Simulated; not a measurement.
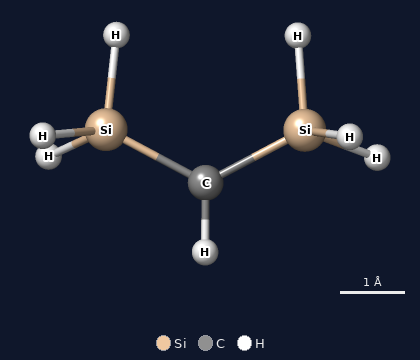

Figure 1. The structure (ball-and-stick view, seen on its broad side). Bond lengths as drawn: C–H 1.09 Å, C–Si 1.78 Å and H–Si 1.50 to 1.52 Å.

**Single-point calculation, with input and output: CH$_{7}$Si$_{2}$ (charge −1)**

The run: single-point calculation of CH$_{7}$Si$_{2}$, charge −1. Method and program: RHF-CCSD(T), frozen core/def2-TZVPPD.

The geometry comes from this level: PBE0-D4/def2-TZVPD.

The program's output
```
Functional definition: HF
  name "HF"
  cite "Fock, Z. Phys. 61, 126 (1930) doi:10.1007/BF01340294"
  parent pbe
  exchange = exact_x
  correlation = 0
1394 factors; integrals over basis functions are off by at most 1.2e-3 eV
mean field evaluation 1: about -16863.8700 eV, gradient 2.3e1 eV
mean field evaluation 2: about -16863.9926 eV, gradient 2.3e1 eV
mean field evaluation 4: about -16866.0236 eV, gradient 3.9e0 eV
mean field evaluation 8: about -16866.0790 eV, gradient 1.7e-1 eV
mean field evaluation 16: about -16865.5716 eV, gradient 9.6e0 eV
mean field -16866.07930916 eV, -619.8169823723 hartree, gradient 1.6e-6 eV, S^2 0.000000; 0 other end points of the search recorded, 0 dependent functions left out
11 core orbitals not correlated: weight in the atoms' cores, before any rotation towards them, 1.000 or more for the frozen orbitals, at most 0.000 for the correlated occupied ones
reference -16866.07930916 eV, -619.8169823723 hartree; 10, 10 occupied and 231, 231 virtual orbitals, 1394 factors
second order -12.43381058 eV of doubles, -0.00000000 eV of singles
cycle   1  -13.32477787 eV  change   -8.9e-1 eV  update   8.7e-2
cycle   2  -13.75721934 eV  change   -4.3e-1 eV  update   2.7e-2
cycle   3  -13.81661732 eV  change   -5.9e-2 eV  update   1.1e-2
cycle   4  -13.81175531 eV  change    4.9e-3 eV  update   3.1e-3
cycle   5  -13.81068553 eV  change    1.1e-3 eV  update   1.3e-3
cycle   6  -13.81056474 eV  change    1.2e-4 eV  update   4.1e-4
cycle   7  -13.81046310 eV  change    1.0e-4 eV  update   1.7e-4
cycle   8  -13.81049280 eV  change   -3.0e-5 eV  update   7.4e-5
cycle   9  -13.81051473 eV  change   -2.2e-5 eV  update   3.0e-5
cycle  10  -13.81050309 eV  change    1.2e-5 eV  update   1.2e-5
```

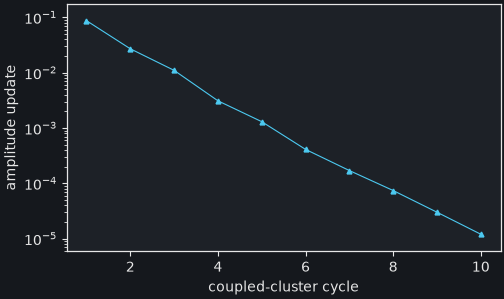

Figure 2. Convergence of the coupled-cluster equations: amplitude update against the coupled-cluster cycle. The residual falls at every step.

```
perturbative correction -0.55138862 eV, -0.0202631581 hartree
Total energy: -16880.44120087 eV, -620.3447721579 hartree
```

This output came from the following input.

Input
```yaml
crystal:
  periodic: [false, false, false]
  atoms:
    - {symbol: Si, position_ang: [-1.111883, 0.844086, -0.724909]}
    - {symbol: C, position_ang: [0.017589, -0.516225, -0.542850]}
    - {symbol: Si, position_ang: [1.101642, -0.735182, 0.848619]}
    - {symbol: H, position_ang: [-2.537013, 0.495941, -1.121885]}
    - {symbol: H, position_ang: [-0.821159, 1.924669, -1.760910]}
    - {symbol: H, position_ang: [-1.260767, 1.632638, 0.547892]}
    - {symbol: H, position_ang: [0.125336, -1.202961, -1.383665]}
    - {symbol: H, position_ang: [1.125049, -2.116802, 1.481363]}
    - {symbol: H, position_ang: [0.760826, 0.190305, 1.984982]}
    - {symbol: H, position_ang: [2.600382, -0.516473, 0.671362]}
basis:
  gaussian: {orbitals: "def2-TZVPPD.json"}
total_charge: -1
correlation: {method: ccsd_t}
```

Launched with:
```bash
dft run in.yaml --threads 2 --pin off --events-out ev --progress --plain --max-ram 4352MiB
```

Key numbers

- outcome: converged
- total energy: −16880.4412 eV
- mean-field energy: −16866.0793 eV
- CCSD correlation: −13.8105 eV
- (T) correction: −0.5514 eV
- T1 diagnostic: 0.012
- SCF solution under orbital rotations: stable
- hardware: 2 threads of Arm Neoverse V2, 23 GiB of memory available, shared host
- wall time: 46 s (CPU time 90 s)
- peak memory: 3.2 GiB
